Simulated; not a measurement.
# CH₄+ (doublet): one geometry, many settings at distance C1–H4 = 2.447 Å

Aim: run CH₄+ (doublet) at one geometry under a spread of methods and options, and see what each costs and gives.

Method: the settings change from run to run; program: unnamed code, Gaussian basis.

19 further runs of the same task are left out: 16 that didn't finish, 3 set aside as unsound or not needed. Runs told in other sessions of the task aren't counted.

### Step 1. What is computed

The geometry derives from a PBE0/def2-TZVP stationary point (not a proven minimum). One bond is set to the value named and the two fragments are kept rigid.

5 atoms, charge 1, spin multiplicity 2.

Atoms are counted from 1 here; the program's logs count them from 0.

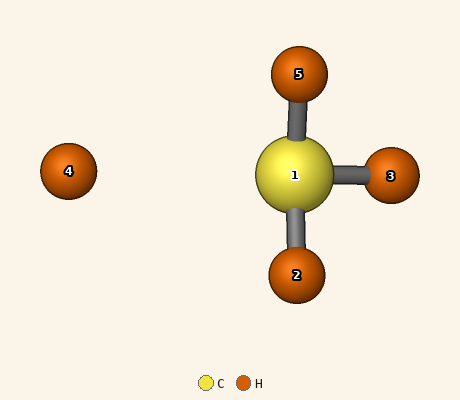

The structure; carbon yellow, hydrogen orange; atoms are numbered from 1 in the order of the file.

Coordinates:

```xyz
5
CH4
C     0.02695   -0.05553    0.05603
H     0.39160    0.69446    0.80401
H    -0.34725   -0.80057    0.80423
H    -0.76427    1.57449   -1.58860
H     0.39872   -0.80670   -0.68725
```

### Step 2. BCCD on ROHF/STO-3G

in.yaml reads:

```yaml
crystal:
  periodic: [false, false, false]
  atoms:
    - {symbol: C, position_ang: [0.026954, -0.055529, 0.056026]}
    - {symbol: H, position_ang: [0.391604, 0.694463, 0.804006]}
    - {symbol: H, position_ang: [-0.347245, -0.800573, 0.804234]}
    - {symbol: H, position_ang: [-0.764268, 1.574493, -1.588603]}
    - {symbol: H, position_ang: [0.398724, -0.806701, -0.687250]}
basis:
  gaussian: {orbitals: STO-3G}
total_charge: 1
magnetization: {spin_polarized: false, initial_magnetization: 1}
correlation: {method: bccd, electrons: valence}
```

On the command line:

```bash
dft run in.yaml --threads 1 --pin off --events-out ev --progress --plain --max-ram 2393MiB
```

Log:

```text
Functional definition: HF
  name "HF"
  cite "Fock, Z. Phys. 61, 126 (1930) doi:10.1007/BF01340294"
  parent pbe
  exchange = exact_x
  correlation = 0
113 factors; integrals over basis functions are off by at most 3.8e-5 eV
mean field evaluation 1: about -1062.8829 eV, gradient 1.2e1 eV
mean field evaluation 2: about -1062.8937 eV, gradient 1.2e1 eV
mean field evaluation 4: about -1066.0244 eV, gradient 8.5e0 eV
mean field evaluation 8: about -1066.2562 eV, gradient 9.9e-1 eV
mean field evaluation 16: about -1062.8831 eV, gradient 1.2e1 eV
mean field evaluation 32: about -1066.2934 eV, gradient 3.7e-3 eV
mean field evaluation 64: about -1059.5589 eV, gradient 2.1e-1 eV
mean field -1066.28776112 eV, -39.1853524654 hartree, gradient 2.2e-6 eV, S^2 0.750000; 2 other end points of the search recorded, 0 dependent functions left out
1 core orbitals not correlated: weight in the atoms' cores, before any rotation towards them, 1.000 or more for the frozen orbitals, at most 0.000 for the correlated occupied ones
reference -1066.28776112 eV, -39.1853524654 hartree; 4, 3 occupied and 4, 5 virtual orbitals, 113 factors
second order -1.28960344 eV of doubles, -0.00058434 eV of singles
cycle   1  -1.64988801 eV  change   -3.6e-1 eV  update   4.6e-2
cycle   2  -1.83279761 eV  change   -1.8e-1 eV  update   2.0e-2
cycle   3  -1.83954266 eV  change   -6.7e-3 eV  update   6.5e-3
cycle   4  -1.84169184 eV  change   -2.1e-3 eV  update   4.0e-3
cycle   5  -1.83958853 eV  change    2.1e-3 eV  update   2.1e-3
cycle   6  -1.84152753 eV  change   -1.9e-3 eV  update   1.3e-3
cycle   7  -1.84182009 eV  change   -2.9e-4 eV  update   7.0e-4
cycle   8  -1.84171374 eV  change    1.1e-4 eV  update   3.8e-4
cycle   9  -1.84216951 eV  change   -4.6e-4 eV  update   2.4e-4
cycle  10  -1.84207216 eV  change    9.7e-5 eV  update   1.0e-4
cycle  11  -1.84206156 eV  change    1.1e-5 eV  update   3.7e-5
cycle  12  -1.84208144 eV  change   -2.0e-5 eV  update   1.5e-5
cycle  13  -1.84207995 eV  change    1.5e-6 eV  update   6.5e-6
Total energy: -1068.12984107 eV, -39.2530476549 hartree
```

Wall time 0.27 s (1 thread of Arm Neoverse V1, shared host).

From the report: correlation -1.8421 eV; largest double amplitude 0.06.

### Step 3. MRCISD+Q(3,2)/6-31G

Edit in.yaml of step 2 so:

```diff
@@ -9,5 +9,5 @@
 basis:
-  gaussian: {orbitals: STO-3G}
+  gaussian: {orbitals: 6-31G}
 total_charge: 1
 magnetization: {spin_polarized: false, initial_magnetization: 1}
-correlation: {method: bccd, electrons: valence}
+correlation: {method: fic_mrcisd_q, electrons: outside_noble_gas, active_space: {window: {electrons: 3, orbitals: 2}}}
```

Launched as before.

Log:

```text
Functional definition: HF
  name "HF"
  cite "Fock, Z. Phys. 61, 126 (1930) doi:10.1007/BF01340294"
  parent pbe
  exchange = exact_x
  correlation = 0
255 factors; integrals over basis functions are off by at most 2.7e-4 eV
mean field evaluation 1: about -1074.5454 eV, gradient 2.5e1 eV
mean field evaluation 2: about -1074.5437 eV, gradient 2.5e1 eV
mean field evaluation 4: about -1078.7519 eV, gradient 7.4e0 eV
mean field evaluation 8: about -1079.0039 eV, gradient 1.9e-1 eV
mean field evaluation 16: about -1078.2630 eV, gradient 7.6e0 eV
mean field -1079.00464526 eV, -39.6526893377 hartree, gradient 1.4e-6 eV, S^2 0.750000; 2 other end points of the search recorded, 0 dependent functions left out
reference -1079.00464526 eV, -39.6526893377 hartree; 5, 4 occupied and 12, 13 virtual orbitals, 255 factors
state -1079.00464526 eV, -39.6526893377 hartree
contracted CI cycle   1: correlation 0.00000000 eV, 0.0000000000 hartree, residual 1.21e1 eV
contracted CI cycle   2: correlation -2.32368871 eV, -0.0853939851 hartree, residual 2.10e0 eV
contracted CI cycle   3: correlation -2.42408259 eV, -0.0890833920 hartree, residual 5.92e-1 eV
contracted CI cycle   4: correlation -2.43188881 eV, -0.0893702653 hartree, residual 1.74e-1 eV
contracted CI cycle   5: correlation -2.43293531 eV, -0.0894087237 hartree, residual 7.15e-2 eV
contracted CI cycle   6: correlation -2.43310763 eV, -0.0894150561 hartree, residual 3.13e-2 eV
contracted CI cycle   7: correlation -2.43313316 eV, -0.0894159942 hartree, residual 1.34e-2 eV
contracted CI cycle   8: correlation -2.43313688 eV, -0.0894161312 hartree, residual 5.46e-3 eV
contracted CI cycle   9: correlation -2.43313769 eV, -0.0894161608 hartree, residual 2.49e-3 eV
contracted CI cycle  10: correlation -2.43313784 eV, -0.0894161664 hartree, residual 9.81e-4 eV
state -1079.00464526 eV, -39.6526893377 hartree; corrected -1081.55842225 eV, -39.7465389109 hartree
WARN: 1 active orbitals are nearly empty or full. The corrections depend on them more than the energy does, and are more stable in an active space without them
Total energy: -1081.55842225 eV, -39.7465389109 hartree
```

It took 0.24 s on 1 thread of Arm Neoverse V1, shared host.

From the report: 2 determinants; active occupations 2.00, 1.00. The report marks this result as in doubt.

### Step 4. CCSD(T) on ROHF/6-31G

Edit in.yaml of step 3 so:

```diff
@@ -12,2 +12,4 @@
 magnetization: {spin_polarized: false, initial_magnetization: 1}
-correlation: {method: fic_mrcisd_q, electrons: outside_noble_gas, active_space: {window: {electrons: 3, orbitals: 2}}}
+correlation: {method: ccsd_t, electrons: valence}
+scf: {omitted_lower_state_checks: [cluster_reference]}
+output: {forces: true}
```

The command is unchanged.

Log:

```text
Functional definition: HF
  name "HF"
  cite "Fock, Z. Phys. 61, 126 (1930) doi:10.1007/BF01340294"
  parent pbe
  exchange = exact_x
  correlation = 0
these checks for a lower state are left out or cut short: cluster_reference
255 factors; integrals over basis functions are off by at most 2.7e-4 eV
mean field evaluation 1: about -1074.5454 eV, gradient 2.5e1 eV
mean field evaluation 2: about -1074.5437 eV, gradient 2.5e1 eV
mean field evaluation 4: about -1078.7519 eV, gradient 7.4e0 eV
mean field evaluation 8: about -1079.0039 eV, gradient 1.9e-1 eV
mean field evaluation 16: about -1078.2630 eV, gradient 7.6e0 eV
mean field -1079.00464526 eV, -39.6526893377 hartree, gradient 1.4e-6 eV, S^2 0.750000; 2 other end points of the search recorded, 0 dependent functions left out
1 core orbitals not correlated: weight in the atoms' cores, before any rotation towards them, 1.000 or more for the frozen orbitals, at most 0.000 for the correlated occupied ones
reference -1079.00464526 eV, -39.6526893377 hartree; 4, 3 occupied and 12, 13 virtual orbitals, 255 factors
second order -1.95195057 eV of doubles, -0.00140789 eV of singles
cycle   1  -2.32788312 eV  change   -3.7e-1 eV  update   4.7e-2
cycle   2  -2.50008663 eV  change   -1.7e-1 eV  update   2.1e-2
cycle   3  -2.51394638 eV  change   -1.4e-2 eV  update   9.6e-3
cycle   4  -2.51364767 eV  change    3.0e-4 eV  update   6.1e-3
cycle   5  -2.51602674 eV  change   -2.4e-3 eV  update   3.4e-3
cycle   6  -2.51638955 eV  change   -3.6e-4 eV  update   1.7e-3
cycle   7  -2.51790596 eV  change   -1.5e-3 eV  update   9.9e-4
cycle   8  -2.51799571 eV  change   -9.0e-5 eV  update   4.1e-4
cycle   9  -2.51808353 eV  change   -8.8e-5 eV  update   2.5e-4
cycle  10  -2.51816418 eV  change   -8.1e-5 eV  update   1.6e-4
cycle  11  -2.51819072 eV  change   -2.7e-5 eV  update   8.0e-5
cycle  12  -2.51816800 eV  change    2.3e-5 eV  update   2.9e-5
cycle  13  -2.51817787 eV  change   -9.9e-6 eV  update   1.6e-5
cycle  14  -2.51818872 eV  change   -1.1e-5 eV  update   7.8e-6
cycle  15  -2.51819061 eV  change   -1.9e-6 eV  update   3.8e-6
cycle  16  -2.51818813 eV  change    2.5e-6 eV  update   1.3e-6
perturbative correction -0.02927615 eV, -0.0010758785 hartree
the calculation of the forces begins
Total energy: -1081.55210953 eV, -39.7463069230 hartree
Atom 0 at     0.026954    -0.055529     0.056026 Å, force     1.883672    -3.397433     3.428998 eV/Å
Atom 1 at     0.391604     0.694463     0.804006 Å, force    -0.038263     1.396561    -2.040361 eV/Å
Atom 2 at    -0.347245    -0.800573     0.804234 Å, force    -1.835358     0.317970    -0.328845 eV/Å
Atom 3 at    -0.764268     1.574493    -1.588603 Å, force     0.031221    -0.347977     0.350438 eV/Å
Atom 4 at     0.398724    -0.806701    -0.687250 Å, force    -0.041272     2.030879    -1.410230 eV/Å
Dipole moment:    -0.008921    -0.064521     0.064907 e Å
Checks for a lower state left out: cluster_reference
```

It took 0.39 s on 1 thread of Arm Neoverse V1, shared host.

From the report: correlation -2.5475 eV; T1 0.025; largest double amplitude 0.05.

### Step 5. CASSCF(1,3)/6-31G

Edit in.yaml of step 4 so:

```diff
@@ -12,4 +12,3 @@
 magnetization: {spin_polarized: false, initial_magnetization: 1}
-correlation: {method: ccsd_t, electrons: valence}
-scf: {omitted_lower_state_checks: [cluster_reference]}
-output: {forces: true}
+correlation: {active_space: {window: {electrons: 1, orbitals: 3}}}
+scf: {lower_state_search: off}
```

Launched as before.

Log:

```text
Functional definition: HF
  name "HF"
  cite "Fock, Z. Phys. 61, 126 (1930) doi:10.1007/BF01340294"
  parent pbe
  exchange = exact_x
  correlation = 0
these checks for a lower state are left out or cut short: stability, starts, cluster_reference, orbital_swaps, neighbouring_geometries, increment
255 factors; integrals over basis functions are off by at most 2.7e-4 eV
mean field evaluation 1: about -1074.5454 eV, gradient 2.5e1 eV
mean field evaluation 2: about -1074.5437 eV, gradient 2.5e1 eV
mean field evaluation 4: about -1078.7519 eV, gradient 7.4e0 eV
mean field evaluation 8: about -1079.0039 eV, gradient 1.9e-1 eV
mean field -1079.00464526 eV, -39.6526893377 hartree, gradient 1.4e-6 eV, S^2 0.750000; 0 other end points of the search recorded, 0 dependent functions left out
reference -1079.00464526 eV, -39.6526893377 hartree; 5, 4 occupied and 12, 13 virtual orbitals, 255 factors
state -1079.00464526 eV, -39.6526893377 hartree
Total energy: -1079.00464526 eV, -39.6526893377 hartree
Checks for a lower state left out: stability, starts, cluster_reference, orbital_swaps, neighbouring_geometries, increment
```

Wall time 0.09 s (1 thread of Arm Neoverse V1, shared host).

From the report: 3 determinants; active occupations 1.00, 0.00, 0.00. With so small a space the active step adds no correlation: the energy is the mean field's.

### Step 6. BCCD(T) on UHF/6-31G

Edit in.yaml of step 5 so:

```diff
@@ -9,6 +9,6 @@
 basis:
-  gaussian: {orbitals: 6-31G}
+  gaussian: {orbitals: 6-31G, fitting: {mean_field: def2-universal-jkfit}}
 total_charge: 1
-magnetization: {spin_polarized: false, initial_magnetization: 1}
-correlation: {active_space: {window: {electrons: 1, orbitals: 3}}}
-scf: {lower_state_search: off}
+magnetization: {spin_polarized: true, initial_magnetization: 1}
+correlation: {method: bccd_t, electrons: valence}
+scf: {omitted_lower_state_checks: [cluster_reference]}
```

Launched as before.

Log:

```text
Functional definition: HF
  name "HF"
  cite "Fock, Z. Phys. 61, 126 (1930) doi:10.1007/BF01340294"
  parent pbe
  exchange = exact_x
  correlation = 0
these checks for a lower state are left out or cut short: cluster_reference
147 factors; integrals over basis functions are off by at most 1.7e-1 eV
mean field evaluation 1: about -1074.5007 eV, gradient 1.9e1 eV
mean field evaluation 2: about -1077.0043 eV, gradient 1.0e1 eV
mean field evaluation 4: about -1078.2550 eV, gradient 3.4e0 eV
mean field evaluation 8: about -1079.0136 eV, gradient 2.4e-2 eV
mean field evaluation 16: about -1079.0124 eV, gradient 1.5e-1 eV
mean field -1079.01358993 eV, -39.6530180482 hartree, gradient 1.9e-6 eV, S^2 0.758198; 1 other end points of the search recorded, 0 dependent functions left out
1 core orbitals not correlated: weight in the atoms' cores, before any rotation towards them, 1.000 or more for the frozen orbitals, at most 0.000 for the correlated occupied ones
reference -1079.01358993 eV, -39.6530180482 hartree; 4, 3 occupied and 12, 13 virtual orbitals, 147 factors
second order -1.94842229 eV of doubles, -0.00000000 eV of singles
cycle   1  -2.32743440 eV  change   -3.8e-1 eV  update   4.7e-2
cycle   2  -2.49620411 eV  change   -1.7e-1 eV  update   2.1e-2
cycle   3  -2.50722895 eV  change   -1.1e-2 eV  update   8.5e-3
cycle   4  -2.50457459 eV  change    2.7e-3 eV  update   5.2e-3
cycle   5  -2.50420683 eV  change    3.7e-4 eV  update   3.0e-3
cycle   6  -2.50429599 eV  change   -8.9e-5 eV  update   1.7e-3
cycle   7  -2.50547637 eV  change   -1.2e-3 eV  update   1.0e-3
cycle   8  -2.50596718 eV  change   -4.9e-4 eV  update   4.6e-4
cycle   9  -2.50600421 eV  change   -3.7e-5 eV  update   2.1e-4
cycle  10  -2.50605528 eV  change   -5.1e-5 eV  update   1.2e-4
cycle  11  -2.50605387 eV  change    1.4e-6 eV  update   6.5e-5
cycle  12  -2.50604500 eV  change    8.9e-6 eV  update   3.1e-5
cycle  13  -2.50602701 eV  change    1.8e-5 eV  update   1.6e-5
cycle  14  -2.50602222 eV  change    4.8e-6 eV  update   8.7e-6
perturbative correction -0.03240922 eV, -0.0011910170 hartree
Total energy: -1081.55202137 eV, -39.7463036830 hartree
Checks for a lower state left out: cluster_reference
```

It took 0.36 s on 1 thread of Arm Neoverse V1, shared host.

From the report: ⟨S²⟩ of the determinant 0.758 (pure doublet: 0.75); correlation -2.5384 eV; largest double amplitude 0.05.

### Step 7. CCSDT(Q)/B/6-31G

in.yaml reads:

```yaml
crystal:
  periodic: [false, false, false]
  atoms:
    - {symbol: C, position_ang: [0.026954, -0.055529, 0.056026]}
    - {symbol: H, position_ang: [0.391604, 0.694463, 0.804006]}
    - {symbol: H, position_ang: [-0.347245, -0.800573, 0.804234]}
    - {symbol: H, position_ang: [-0.764268, 1.574493, -1.588603]}
    - {symbol: H, position_ang: [0.398724, -0.806701, -0.687250]}
basis:
  gaussian: {orbitals: 6-31G}
total_charge: 1
magnetization: {spin_polarized: false, initial_magnetization: 1}
hamiltonian: {xc: {name: B3LYP}, pseudopotentials: {relativity: scalar}}
correlation: {method: ccsdt_q_b, electrons: valence}
output: {forces: true}
```

Launched as before.

Log:

```text
Functional definition: B3LYP
  name "B3LYP"
  cite "Stephens, Devlin, Chabalowski & Frisch, J. Phys. Chem. 98, 11623 (1994) doi:10.1021/j100096a001"
  cite "Becke, Phys. Rev. A 38, 3098 (1988) doi:10.1103/PhysRevA.38.3098"
  cite "Lee, Yang & Parr, Phys. Rev. B 37, 785 (1988) doi:10.1103/PhysRevB.37.785"
  cite "Vosko, Wilk & Nusair, Can. J. Phys. 58, 1200 (1980) doi:10.1139/p80-159"
  parameter a0 = 0.2
  parameter ax = 0.72
  parameter ac = 0.81
  exchange = (1 - a0 - ax)*slater_x + ax*b88_x + a0*exact_x
  correlation = (1 - ac)*vwn_rpa_c + ac*lyp_c
390 factors; integrals over basis functions are off by at most 1.3e-7 eV
mean field evaluation 1: about -1077.0800 eV, gradient 5.1e1 eV
mean field evaluation 2: about -1077.0726 eV, gradient 5.1e1 eV
mean field evaluation 4: about -1084.0480 eV, gradient 1.4e1 eV
mean field evaluation 8: about -1087.2893 eV, gradient 5.7e-1 eV
mean field evaluation 16: about -1087.2924 eV, gradient 3.8e-5 eV
mean field evaluation 32: about -1072.9321 eV, gradient 3.5e1 eV
mean field -1087.29239787 eV, -39.9572586285 hartree, gradient 3.5e-6 eV, S^2 0.750000; 1 other end points of the search recorded, 0 dependent functions left out
1 core orbitals not correlated: weight in the atoms' cores, before any rotation towards them, 1.000 or more for the frozen orbitals, at most 0.000 for the correlated occupied ones
reference -1078.89645434 eV, -39.6487133946 hartree; 4, 3 occupied and 12, 13 virtual orbitals, 390 factors
second order -2.19137539 eV of doubles, -0.25101714 eV of singles
cycle   1  -2.70625752 eV  change   -4.3e-1 eV  update   6.0e-2
cycle   2  -3.00658894 eV  change   -3.0e-1 eV  update   3.5e-2
cycle   3  -3.03344438 eV  change   -2.7e-2 eV  update   1.4e-2
cycle   4  -3.03716515 eV  change   -3.7e-3 eV  update   7.0e-3
cycle   5  -3.03408528 eV  change    3.1e-3 eV  update   2.6e-3
cycle   6  -3.03462023 eV  change   -5.3e-4 eV  update   1.5e-3
cycle   7  -3.03543223 eV  change   -8.1e-4 eV  update   1.1e-3
cycle   8  -3.03554479 eV  change   -1.1e-4 eV  update   8.0e-4
cycle   9  -3.03590992 eV  change   -3.7e-4 eV  update   4.0e-4
cycle  10  -3.03615329 eV  change   -2.4e-4 eV  update   2.3e-4
cycle  11  -3.03617861 eV  change   -2.5e-5 eV  update   1.4e-4
cycle  12  -3.03611214 eV  change    6.6e-5 eV  update   7.4e-5
cycle  13  -3.03606918 eV  change    4.3e-5 eV  update   3.1e-5
cycle  14  -3.03606577 eV  change    3.4e-6 eV  update   1.3e-5
cycle  15  -3.03606586 eV  change   -9.4e-8 eV  update   5.2e-6
cycle  16  -3.03606355 eV  change    2.3e-6 eV  update   2.3e-6
cycle  17  -3.03606331 eV  change    2.5e-7 eV  update   1.4e-6
cycle  18  -3.03606374 eV  change   -4.3e-7 eV  update   9.3e-7
cycle  19  -3.03606428 eV  change   -5.5e-7 eV  update   5.5e-7
perturbative correction -0.00244503 eV, -0.0000898532 hartree
WARN: these amplitudes may be one of several solutions (largest doubles amplitude 0.05, level shift 2.07 eV)
the calculation of the forces begins
Total energy: -1081.93496365 eV, -39.7603765523 hartree
Relativity: scalar
Atom 0 at     0.026954    -0.055529     0.056026 Å, force     1.872125    -3.371085     3.402421 eV/Å
Atom 1 at     0.391604     0.694463     0.804006 Å, force    -0.037117     1.397633    -2.028897 eV/Å
Atom 2 at    -0.347245    -0.800573     0.804234 Å, force    -1.831333     0.309887    -0.320689 eV/Å
Atom 3 at    -0.764268     1.574493    -1.588603 Å, force     0.036390    -0.355849     0.358387 eV/Å
Atom 4 at     0.398724    -0.806701    -0.687250 Å, force    -0.040066     2.019414    -1.411221 eV/Å
Dipole moment:    -0.009247    -0.063242     0.063618 e Å
```

Run time: 8.5 s. Hardware: 1 thread of Arm Neoverse V1, shared host.

From the report: correlation -3.0385 eV; T1 0.062; largest double amplitude 0.05. The orbitals are Kohn-Sham ones, so correlation energy and T1 don't compare with those on Hartree-Fock orbitals. The report flags that the cluster equations may have other roots.

### Step 8. All runs side by side

Where basis and cores are those of an earlier FCI/6-31G run (-1081.5641 eV), and the records show the same count of frozen orbitals and kind of state, the miss against it is given; a blank cell means that this couldn't be shown. † marks a result that the program doubts.

```
                                                 level         correlated  functions  energy (eV)  from FCI (meV)    time
                                   BCCD on ROHF/STO-3G            valence          9   -1068.1298                  0.27 s
                                 MRCISD+Q(3,2)/6-31G †  outside noble gas         17   -1081.5584             5.6  0.24 s
                                 CCSD(T) on ROHF/6-31G            valence         17   -1081.5521            11.9  0.39 s
                                     CASSCF(1,3)/6-31G                            17   -1079.0046          2559.4  0.09 s
                                  BCCD(T) on UHF/6-31G            valence         17   -1081.5520            12.0  0.36 s
CCSDT(Q)/B/6-31G (on B3LYP orbitals, relativity set) †            valence         17   -1081.9350                   8.5 s
```

### Step 9. Summary of results

```
quantity                                                          value
    runs                                                              6
quickest                                      CASSCF(1,3)/6-31G, 0.09 s
 slowest  CCSDT(Q)/B/6-31G (on B3LYP orbitals, relativity set) †, 8.5 s
```

In words: Total energies in different bases, with other cores or another treatment of relativity can't be set against each other. CCSDT(Q)/B/6-31G (on B3LYP orbitals, relativity set) † took 95 times as long as CASSCF(1,3)/6-31G; the jobs differ in more than the method. Among the correlated runs with a miss given, it spans +6 to +12 meV. Hartree-Fock, CASSCF and CASCI lack dynamic correlation by design.
